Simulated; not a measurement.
# MgSe: the dielectric function from several functionals

Aim: the dielectric function of MgSe in the independent-particle picture, and how it depends on the functional and on the gap. Plan: HSE06 for the gap; optics with PBE on 6×6×6; optics with r2SCAN on 6×6×6; optics with PBE and scissors to the HSE06 gap on 6×6×6; optics with PBE with spin-orbit coupling on 6×6×6.

The COD entry's cell or inner coordinates are ideal or old and differ from later refinements, so a difference from it is no clean test against experiment.

Computed with the unnamed code (plane waves, PAW; no local fields, no excitons, unless a step's input says otherwise).

## (1) Starting point

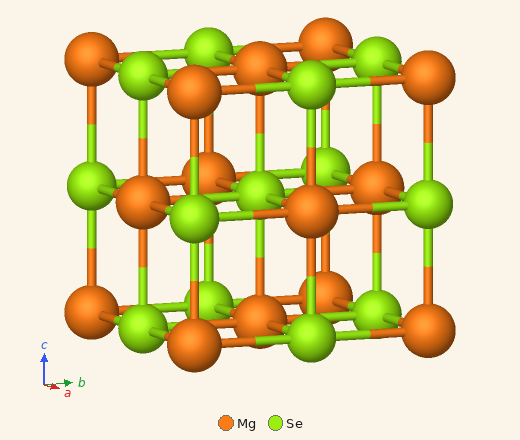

Start, viewed slightly off an axis; magnesium orange, selenium green. Atoms on the faces are drawn again on the opposite ones. The cell drawn here is the conventional one.

Coordinates:

```xyz
2
Lattice="0.0000 2.7363 2.7363 2.7363 0.0000 2.7363 2.7363 2.7363 0.0000" Properties=species:S:1:pos:R:3 pbc="T T T"
Mg    0.0000    0.0000    0.0000
Se    2.7363    2.7363    2.7363
```

Cell and atoms come from an earlier r2SCAN relaxation.

## (2) HSE06 levels at special points

The input, input.yaml:

```yaml
crystal:
  lattice:
    - [0.0, 2.7362756103, 2.7362756103]
    - [2.7362756103, 0.0, 2.7362756103]
    - [2.7362756103, 2.7362756103, 0.0]
  atoms:
    - { symbol: Mg, position: [0.0, 0.0, 0.0] }
    - { symbol: Se, position: [0.5, 0.5, 0.5] }
kpoints:
  mp_grid: { grid: [4, 4, 4] }
  band_path:
    path:
      - [0.0, 0.0, 0.0]
      - [0.5, 0.0, 0.5]
      - [0.625, 0.25, 0.625]
      - [0.375, 0.375, 0.75]
      - [0.5, 0.5, 0.5]
      - [0.5, 0.25, 0.75]
      - [0.0, 0.5, 0.5]
    npoints: 1
hamiltonian:
  xc: hse06
scf:
  occupations: { method: fixed }
  n_extra_bands: 4
output:
  forces: true
  stress: true
  eigenvalues: true
  write_density: true
  write_potential: true
  elf: true
  volumetric_format: npy
```

Launch:

```console
$ dft run input.yaml --threads 4 --pin off --max-ram 3686MiB --backend cpu --events-out ev --progress --plain --runs-dir out
```

The program printed:

```text
Warning: output.stress: scf.convergence.dr2_threshold = 1e-7 eV (the SCF's general default) is looser than the 2e-10 eV advised for a printed stress (1e-10 eV for each atom of the cell: 2). What an SCF threshold leaves in a stress goes as its square root, and in the free energy as the threshold itself, and one threshold admits the most on a small cell: of the crystals measured, under no hybrid functional and no lock of the moments, on runs that ended without the residual-converged pass, on stresses that held no estimate of that error, the worst erred by over 100 MPa in a component at 1e-7 eV an atom and by under 5 at 1e-10. Set scf.convergence.dr2_threshold to 2e-10 eV or tighter. The threshold is an SCF's pass mark: one that does not reach it within its budget of iterations ends unconverged, or closes short of it on a stop that the run arms, and scf.convergence.dr2_threshold's page says what that costs each kind of run
Warning: output.stress: scf.exx.energy_threshold = 1e-6 eV is looser than the 2e-8 eV advised for a stress under a hybrid functional (1e-8 eV for each atom of the cell: 2). Every SCF of the exchange loop can meet its threshold on dr2 while the loop round them stops early: no threshold on dr2 bounds what that leaves in the stress. Set scf.exx.energy_threshold to 2e-8 eV or tighter. The threshold is the loop's pass mark: a loop that does not reach it within its budget of cycles ends unconverged, and scf.exx.energy_threshold's page has the law
Warning: RAYON_NUM_THREADS=4 ignored (pool sized by the plan → 4); use --threads N
scf.n_extra_bands = 4 over 13 filled bands (N_el = 26.0): the run solves 17 bands
Engine: dft, aarch64-unknown-linux-gnu
Pseudopotentials: kind: paw
Pseudopotential: Mg, paw, valence charge 10, recommended cutoff 420 eV (normal), Mg.paw
Pseudopotential: Se, paw, valence charge 16, recommended cutoff 420 eV (normal), Se.paw
Functional definition: HSE06
  parameter a = 0.25
  parameter omega = 0.11/bohr
  exchange = pbe_x - a*pbe_x_sr(omega) + a*exact_x_sr(omega)
  correlation = pbe_c
davidson cushion auto → on  (no smearing: the cushion is to keep the highest requested band from converging to the state above it; pin scf.eigensolver.cushion to override)
Crystal: 2 atoms, lattice volume = 40.974 Å³
Basis set: ecut = 420 eV, 821 PW (Γ), exchange–correlation on 54×54×54 points (8 copies of the dense FFT grid, shifted against one another)
Bands: 17, of which v1, the nominal top of the filled ones, is band 13 counted from 1 (12 counted from 0)
Symmetry: 48 space group operations
Space group: Fm-3m (ITA 225), of the structure as read, at distance tolerance 3.4e-5 Å
k-points: 8 of 64
Non-local potential: Mg, projectors of the file, l = 0: 3, l = 1: 2, l = 2: 1
Non-local potential: Se, projectors of the file, l = 0: 2, l = 1: 2, l = 2: 3, l = 3: 1
PAW form: soft (Blöchl's): semilocal exchange-correlation on the pseudo side does not see the compensation charge
PAW frozen core: Mg, regenerated for the run's functional, and the local potential with it (the file was generated under x = pbe(κ = 0.804, μ = 0.2195149727645171), c = pbe(β = 0.06672455060314922))
PAW frozen core: Se, regenerated for the run's functional, and the local potential with it (the file was generated under x = pbe(κ = 0.804, μ = 0.2195149727645171), c = pbe(β = 0.06672455060314922))
PAW one-centre angular grid: Mg, 110 points (default); XC on 96 Gauss nodes
PAW one-centre angular grid: Se, 590 points (default); XC on 64 Gauss nodes
Initial density: superposition of atomic densities (neutral atoms: chi_scale 0, normalization atom), corrected by the library's trained network
Initial wavefunctions: pseudopotential atomic-orbital guess
Functional: x = pbe(κ = 0.804, μ = 0.2195149727645171), c = pbe(β = 0.06672455060314922), warm-up for x = pbe(κ = 0.804, μ = 0.2195149727645171) + 0.25 (exact − pbe) at short range (hse, ω = 0.20786987370883472 Å⁻¹), c = pbe(β = 0.06672455060314922); HSE06 as pw.x's `hse` composes it (authors' and Libxc's form: `xc: wpbeh`)
SCF iter   1: F=—  HF=-7395.290723 eV  |F-HF|=—  |Δ(HF+E_count)|=         —  Δρ=5.37e-4  dr2=1.44e-4  ethr=1.77e-3  ⟨swp⟩=2.0  Hψ=911  notcnv=0
preconditioner: auto → none  [insulator: Δε(μ)=1.780 eV  Ē_g=11.150 eV  n_scr=14 (ndim 8)  ℏωp=16.4 eV  f_vac=0.000]
iter 2 solved again at ethr=4.86e-8 eV; its pass at ethr=5.52e-7 eV (dr2=1.26e-5 eV) is discarded
SCF iter   2: F=-7395.290669 eV  HF=-7395.290663 eV  |F-HF|=6.00e-6  |Δ(HF+E_count)|=   6.03e-5  Δρ=1.86e-4  dr2=1.26e-5  ethr=4.86e-8  ⟨swp⟩=2.0  Hψ=734  notcnv=0
SCF 1 stopped early in 2 iterations: F = -7395.290669 eV  dr2 = 1.26e-5
Initial density: handed on by an earlier stage of this run
Initial wavefunctions: those handed on with the density
Functional: x = pbe(κ = 0.804, μ = 0.2195149727645171) + 0.25 (exact − pbe) at short range (hse, ω = 0.20786987370883472 Å⁻¹), c = pbe(β = 0.06672455060314922); HSE06 as pw.x's `hse` composes it (authors' and Libxc's form: `xc: wpbeh`)
Exchange kernel: α = 0.2500, screened, ω = 0.2079 Å⁻¹, Wigner–Seitz truncation, v(0) = 1021.7901 eV·Å³, q-mesh 4×4×4, nearest image of the exchange supercell L = 15.48 Å, pair-density grid 15×15×15, without the augmentation charges, whose exchange is taken in its separable form by FFT convolution over the k-point mesh (sized by the pseudopotential files, 24×24×24 at the most), smooth part of the exact exchange by density-matrix convolution
Frozen-core exchange: fock
SCF iter   1: F=—  HF=-7397.310656 eV  |F-HF|=—  |Δ(HF+E_count)|=         —  Δρ=3.95e-3  dr2=4.06e-3  ethr=4.85e-7  ⟨swp⟩=6.2  Hψ=636  notcnv=0
preconditioner: auto → none  [insulator: Δε(μ)=2.651 eV  Ē_g=12.625 eV  n_scr=14 (ndim 8)  ℏωp=16.4 eV  f_vac=0.000]
SCF iter   2: F=—  HF=-7397.304862 eV  |F-HF|=—  |Δ(HF+E_count)|=   5.79e-3  Δρ=1.87e-3  dr2=9.45e-4  ethr=4.85e-7  ⟨swp⟩=4.0  Hψ=513  notcnv=0
SCF iter   3: F=—  HF=-7397.304701 eV  |F-HF|=—  |Δ(HF+E_count)|=   1.61e-4  Δρ=6.10e-4  dr2=3.26e-4  ethr=4.85e-7  ⟨swp⟩=3.0  Hψ=394  notcnv=0
SCF iter   4: F=—  HF=-7397.308291 eV  |F-HF|=—  |Δ(HF+E_count)|=   3.59e-3  Δρ=4.38e-4  dr2=3.78e-5  ethr=2.75e-7  ⟨swp⟩=4.0  Hψ=519  notcnv=0
SCF iter   5: F=-7397.308267 eV  HF=-7397.308269 eV  |F-HF|=1.71e-6  |Δ(HF+E_count)|=   2.17e-5  Δρ=3.10e-5  dr2=2.66e-6  ethr=1.38e-7  ⟨swp⟩=3.0  Hψ=394  notcnv=0
SCF 2 stopped early in 5 iterations: F = -7397.308267 eV  dr2 = 2.66e-6
hybrid outer 1: dexx = +3.944e-3 eV, tail = 5.90e-5 eV
Exchange kernel: α = 0.2500, screened, ω = 0.2079 Å⁻¹, Wigner–Seitz truncation, v(0) = 1021.7901 eV·Å³, q-mesh 4×4×4, nearest image of the exchange supercell L = 15.48 Å, pair-density grid 15×15×15, without the augmentation charges, whose exchange is taken in its separable form by FFT convolution over the k-point mesh (sized by the pseudopotential files, 24×24×24 at the most), smooth part of the exact exchange by density-matrix convolution
Frozen-core exchange: fock
SCF iter   1: F=—  HF=-7397.308366 eV  |F-HF|=—  |Δ(HF+E_count)|=         —  Δρ=4.55e-5  dr2=5.09e-7  ethr=1.13e-6  ⟨swp⟩=2.1  Hψ=305  notcnv=0
preconditioner: auto → none  [insulator: Δε(μ)=2.652 eV  Ē_g=12.617 eV  n_scr=14 (ndim 8)  ℏωp=16.4 eV  f_vac=0.000]
SCF iter   2: F=—  HF=-7397.308367 eV  |F-HF|=—  |Δ(HF+E_count)|=   7.02e-7  Δρ=2.45e-5  dr2=1.03e-7  ethr=1.78e-9  ⟨swp⟩=4.0  Hψ=520  notcnv=0
SCF iter   3: F=—  HF=-7397.308367 eV  |F-HF|=—  |Δ(HF+E_count)|=   2.75e-8  Δρ=9.70e-6  dr2=1.38e-8  ethr=3.41e-10  ⟨swp⟩=3.0  Hψ=326  notcnv=0
SCF iter   4: F=-7397.308367 eV  HF=-7397.308367 eV  |F-HF|=1.05e-10  |Δ(HF+E_count)|=  7.37e-11  Δρ=1.31e-6  dr2=2.06e-9  ethr=4.57e-11  ⟨swp⟩=3.0  Hψ=336  notcnv=0
SCF 3 converged in 4 iterations: F = -7397.308367 eV  dr2 = 2.06e-9
  Residual-converged pass: ⟨swp⟩=3.0  Hψ=306  notcnv=0  max |occ|·‖R‖ = 2.4e-6 eV (tolerance 2.4e-6 eV)  dr2=2.05e-9  dr2_onsite=2.07e-10  max |Δocc| = 0.0e0
hybrid outer 2: dexx = +5.952e-7 eV, tail = 2.21e-8 eV, Δε = 3.59e-3 eV (about 1.38e-4 eV left of the loop's levels)
NSCF: frozen V_eff on 7 k-points
hybrid SCF converged: 2 outer / 9 inner (+2 warm-up), last move |dexx| = 5.95e-7 eV, tail = 2.21e-8 eV
Stability not checked: this state was not tested for a lower state beside it, because the functional holds exact exchange (a hybrid, or Hartree-Fock), whose exchange loop this test does not read (fock_operator; see scf.lower_state_search)
Free energy (F): -7397.308367 eV
Frozen-core exchange: fock
Harris-Foulkes:  -7397.308367 eV  (|F-HF|=1.05e-10)
Internal energy: -7397.308367 eV  (E = F + TS)
E sigma→0 (E₀):  -7397.308367 eV
Fermi energy:    7.050954 eV
--- Per-component energies (eV) ---
  E_band       = -787.399235
  E_kinetic    = 196.469088
  E_local      = -3840.095626  (includes V_loc(G=0)·N_el)
  E_nonlocal   = -502.870436
  E_hartree    = 1694.443839
  E_xc         = -108.770531
  E_vxc        = -110.684218  (∫ρ·V_xc dr)
  E_exx        = -119.905176  (= α·E_x^exact, valence–valence)
  E_paw        = -2109.318944  (= ΣΔE_a)
  E_vpaw       = 320.705538  (= ΣTr[D̂ρ^β])
  E_aug_tail   = -0.000603  (compensation charges beyond the density's cutoff)
  E_ewald      = -2606.154117
  E_core_change = -1.105861  (= ΣΔE_core)
  E_smearing   = -0.000000  (= −TS)
  E_closure    = 0.000000  (closes the sum)
  Σ components = -7397.308367   (vs F -7397.308367, Δ=0.00e0)
--- Forces (eV/Å), atoms counted from 1 ---
  atom   1  Mg     0.00000000    -0.00000000     0.00000000
  atom   2  Se    -0.00000000    -0.00000000    -0.00000000
  max |Σ_I F_I| component: 1.56e-29 eV/Å
--- Stress (GPa, compression-positive) ---
        0.128673      -0.000000       0.000000
       -0.000000       0.128673       0.000000
       -0.000000       0.000000       0.128673
  P = ⅓ Tr σ = 0.1287 GPa (1.287 kbar)
--- Band table (eV; the first three rows and the last of 8) ---
  k-point 0: bands = ["-73.3898", "-42.7229", "-42.7229", "-42.7174", "-42.7174", "-42.7174", "-38.2857", "-38.2857", "-38.2857", "-7.0225", "7.0510", "7.0510", "7.0510", "10.5932", "15.4750", "15.4750", "15.4750"]
  k-point 1: bands = ["-73.3897", "-42.7229", "-42.7229", "-42.7173", "-42.7173", "-42.7173", "-38.2876", "-38.2857", "-38.2857", "-6.4835", "3.8681", "6.7120", "6.7120", "12.1151", "15.1664", "15.1664", "15.9172"]
  k-point 2: bands = ["-73.3896", "-42.7230", "-42.7230", "-42.7172", "-42.7172", "-42.7172", "-38.2896", "-38.2857", "-38.2857", "-5.7838", "1.7302", "6.4273", "6.4273", "11.7776", "14.1528", "14.1528", "16.9100"]
  k-point 7: bands = ["-73.3895", "-42.7228", "-42.7228", "-42.7172", "-42.7172", "-42.7169", "-38.2884", "-38.2884", "-38.2869", "-5.3919", "3.4983", "3.4983", "4.3838", "12.5344", "15.1195", "15.6449", "15.6449"]
```

It took 8.3 s on 4 threads of Arm Neoverse V2, shared host; peak memory 0.57 GiB.

HSE06 puts the least direct gap over the mesh and the named points at 3.542 eV, and the least gap at 2.652 eV.

## (3) Optics, PBE

The input, input.yaml:

```yaml
crystal:
  lattice:
    - [0.0, 2.7362756103, 2.7362756103]
    - [2.7362756103, 0.0, 2.7362756103]
    - [2.7362756103, 2.7362756103, 0.0]
  atoms:
    - { symbol: Mg, position: [0.0, 0.0, 0.0] }
    - { symbol: Se, position: [0.5, 0.5, 0.5] }
kpoints:
  mp_grid: { grid: [6, 6, 6] }
hamiltonian:
  xc: pbe
scf:
  occupations: { method: fixed }
output:
  optics:
    e_range: [0, 14]
    de: 0.05
    sigma: 0.1
    bands: { spectra_wanted_up_to: 14 }
```

Launch:

```console
$ dft run input.yaml --threads 4 --pin off --max-ram 3686MiB --backend cpu --events-out ev --progress --plain --runs-dir out
```

The program printed:

```text
Warning: RAYON_NUM_THREADS=4 ignored (pool sized by the plan → 4); use --threads N
[... 4 set-up lines as earlier in the session ...]
Functional definition: PBE
  parameter kappa = 0.804
  parameter beta = 0.06672455060314922
  exchange = pbe_x(kappa = kappa, mu = beta*pi^2/3)
  correlation = pbe_c(beta = beta)
Crystal: 2 atoms, lattice volume = 40.974 Å³
Basis set: ecut = 420 eV, 821 PW (Γ)
Bands: 17, of which v1, the nominal top of the filled ones, is band 13 counted from 1 (12 counted from 0)
[... 2 set-up lines as earlier in the session ...]
k-points: 16 of 216
[... 3 set-up lines as earlier in the session ...]
PAW one-centre angular grid: Mg, 110 points (default); XC on 64 Gauss nodes
[... 3 set-up lines as earlier in the session ...]
Functional: x = pbe(κ = 0.804, μ = 0.2195149727645171), c = pbe(β = 0.06672455060314922)
SCF iter   1: F=—  HF=-7395.356303 eV  |F-HF|=—  |Δ(HF+E_count)|=         —  Δρ=5.96e-4  dr2=1.45e-4  ethr=1.77e-3  ⟨swp⟩=4.8  Hψ=1151  notcnv=0  defer=23
preconditioner: auto → none  [insulator: Δε(μ)=1.786 eV  Ē_g=11.201 eV  n_scr=14 (ndim 8)  ℏωp=16.4 eV  f_vac=0.000  ε∞_Penn≈3.1]
SCF iter   2: F=—  HF=-7395.355580 eV  |F-HF|=—  |Δ(HF+E_count)|=   7.23e-4  Δρ=4.99e-4  dr2=1.60e-4  ethr=5.58e-7  ⟨swp⟩=2.9  Hψ=661  notcnv=0  defer=28
SCF iter   3: F=—  HF=-7395.355548 eV  |F-HF|=—  |Δ(HF+E_count)|=   3.24e-5  Δρ=1.68e-4  dr2=6.77e-6  ethr=5.58e-7  ⟨swp⟩=2.0  Hψ=369  notcnv=0  defer=28
SCF iter   4: F=—  HF=-7395.355552 eV  |F-HF|=—  |Δ(HF+E_count)|=   4.40e-6  Δρ=1.03e-4  dr2=4.95e-6  ethr=2.60e-8  ⟨swp⟩=2.7  Hψ=464  notcnv=0
SCF iter   5: F=—  HF=-7395.355552 eV  |F-HF|=—  |Δ(HF+E_count)|=   1.59e-7  Δρ=2.79e-5  dr2=3.24e-7  ethr=1.90e-8  ⟨swp⟩=2.0  Hψ=324  notcnv=0
SCF iter   6: F=—  HF=-7395.355553 eV  |F-HF|=—  |Δ(HF+E_count)|=   4.69e-7  Δρ=8.51e-6  dr2=4.36e-8  ethr=1.25e-9  ⟨swp⟩=2.5  Hψ=400  notcnv=0
SCF iter   7: F=—  HF=-7395.355553 eV  |F-HF|=—  |Δ(HF+E_count)|=   1.90e-8  Δρ=8.19e-7  dr2=4.21e-10  ethr=1.68e-10  ⟨swp⟩=2.2  Hψ=371  notcnv=0
SCF iter   8: F=-7395.355553 eV  HF=-7395.355553 eV  |F-HF|=5.46e-12  |Δ(HF+E_count)|=  1.69e-10  Δρ=8.88e-8  dr2=4.83e-12  ethr=1.00e-12  ⟨swp⟩=3.0  Hψ=1094  notcnv=0
SCF 1 converged in 8 iterations: F = -7395.355553 eV  dr2 = 4.83e-12
NSCF: frozen V_eff on 16 k-points
Optics k sum: 0 of 16 k-points
[...]
NSCF: frozen V_eff on 1 k-points
NSCF: frozen V_eff on 1 k-points
output.optics: what the bands over the 28 summed would add to eps1, eps2 and the energy-loss function is held between a lower and an upper bound (6 Lanczos steps). eps1, eps2 and their loss function (loss_summed_bands) are given on every row as the summed bands alone make them. Along an axis, on a row where the two bounds hold the loss function to about 1 % of the greater of itself and 0.5 % of |1/eps|, its cell (loss_completed) is given, with the completed eps1 and eps2 that it is formed of (a cell that is left empty reads nan in the table and null in the record). The two bounds hold it so along every axis on all 281 rows up to 14.000 eV. The run works to bound the rows up to 14.000 eV and no higher ones: a peak of the loss function over that energy may be left empty with no warning. To have the run work for it, set output.optics.bands.spectra_wanted_up_to to a higher energy. perfect_screening_sum, loss_f_sum_n_eff and, beside carriers, perfect_screening_limit are those of loss_summed_bands: over the bounded function the two sums would run over rows that are not all bounded, and lack what the bands left out lay past the top of the energy grid. Bounded is said of the bands left out alone, which are those that the basis at basis.ecutwfc holds: it says nothing of that cutoff, of the k-point mesh, of what the sum inside its cells errs by (eps2_relative_error), of the factors of all_electron_strengths, nor of how far the SCF is converged. The bands left out are taken at the k-points, and what their mean over the points' cells stands off that by is in neither bound: the run's estimate of it, which the test of a row counts in, is 0.03 % of |eps| at the most among the values given; where the mean stood off by over 0.5 % the points' spread read 0.1 to 3 times that
SCF converged after 8 iterations
Free energy (F): -7395.355553 eV
Harris-Foulkes:  -7395.355553 eV  (|F-HF|=5.46e-12)
Internal energy: -7395.355553 eV  (E = F + TS)
E sigma→0 (E₀):  -7395.355553 eV
Fermi energy:    7.616246 eV
--- Per-component energies (eV) ---
  E_band       = -704.220993
  E_kinetic    = 196.824509
  E_local      = -3839.458220  (includes V_loc(G=0)·N_el)
  E_nonlocal   = -501.501027
  E_hartree    = 1693.147814
  E_xc         = -134.720866
  E_vxc        = -137.642323  (∫ρ·V_xc dr)
  E_paw        = -2203.493047  (= ΣΔE_a)
  E_vpaw       = 191.261146  (= ΣTr[D̂ρ^β])
  E_aug_tail   = -0.000601  (compensation charges beyond the density's cutoff)
  E_ewald      = -2606.154117
  E_smearing   = -0.000000  (= −TS)
  E_closure    = -0.000000  (closes the sum)
  Σ components = -7395.355553   (vs F -7395.355553, Δ=0.00e0)
--- Band table (eV; the first three rows and the last of 16) ---
  k-point 0: bands = ["-67.7529", "-38.5682", "-38.5682", "-38.5621", "-38.5621", "-38.5621", "-34.5054", "-34.5054", "-34.5054", "-5.2640", "7.6162", "7.6162", "7.6162", "10.1433", "15.0420", "15.0420", "15.0420"]
  k-point 1: bands = ["-67.7529", "-38.5682", "-38.5682", "-38.5621", "-38.5620", "-38.5620", "-34.5062", "-34.5054", "-34.5054", "-5.0364", "5.8055", "7.4520", "7.4520", "11.4521", "14.7407", "15.2091", "15.2091"]
  k-point 2: bands = ["-67.7528", "-38.5683", "-38.5683", "-38.5620", "-38.5619", "-38.5619", "-34.5079", "-34.5055", "-34.5055", "-4.4985", "3.6505", "7.1699", "7.1699", "11.6139", "14.1657", "14.1657", "16.1124"]
  k-point 15: bands = ["-67.7527", "-38.5683", "-38.5680", "-38.5621", "-38.5617", "-38.5615", "-34.5079", "-34.5071", "-34.5065", "-3.8330", "3.8518", "4.9865", "5.2585", "11.1817", "13.4306", "15.7764", "17.0616"]
```

It took 2.6 s on 4 threads of Arm Neoverse V2, shared host; peak memory 0.51 GiB.

From the head of optics.tsv:

```
# eps_inf(xx yy zz) = 7.134461 7.134461 7.134461
# eps_inf_bands = all
# eps_inf_summed_bands(xx yy zz) = 7.091316 7.091316 7.091316
# eps_inf_completed(xx yy zz) = 7.134461 7.134461 7.134461
# eps2_relative_error = 0.0034
# eps_inf_relative_error = 0.0038
# f_sum_n_eff(xx yy zz) = 9.092123 9.092123 9.092123 of n_electrons = 26.000000
# n_bands = 28
# n_bands_set_by = photon_energy
# valid_up_to_ev = 22.723476
# least_direct_gap_ev = 2.527009e0 at k(fractional) = 0.000000 0.000000 0.000000, k_point = 0, channel = 0, bands = 12 13 (counted from 0)
```

The dielectric function from optics.tsv (isotropic), one row in 8 (narrow peaks fall between the rows):

```csv
E (eV),ε₂ xx,ε₁ xx
2.35,0.00,8.77
2.75,0.58,9.72
3.15,0.92,10.53
3.55,1.62,12.73
3.95,4.34,14.06
4.35,8.57,17.00
4.75,14.79,11.67
5.15,18.91,8.12
5.55,12.34,-3.78
5.95,7.80,-0.30
6.35,9.42,1.99
6.75,11.85,-0.74
7.15,10.06,-3.15
7.55,7.62,-4.20
7.95,5.60,-5.04
8.35,4.12,-4.09
8.75,3.35,-3.41
9.15,2.81,-3.07
9.55,2.43,-2.64
9.95,2.19,-2.47
10.35,1.75,-2.42
10.75,1.37,-2.06
11.15,1.26,-1.79
11.55,1.00,-1.65
11.95,0.87,-1.44
12.35,0.69,-1.27
12.75,0.59,-1.08
13.15,0.46,-0.92
13.55,0.40,-0.76
13.95,0.34,-0.60
```

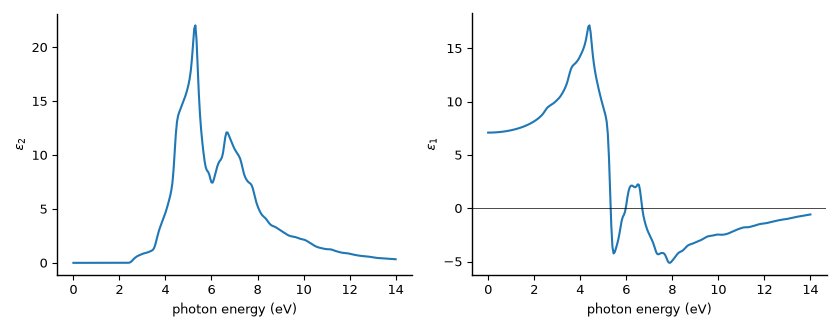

ε₂ and ε₁ against photon energy, from the bands summed.

Tallest peaks of ε₂: 22.0 at 5.30 eV, 12.1 at 6.65 eV.

[end of part 1 of 3]
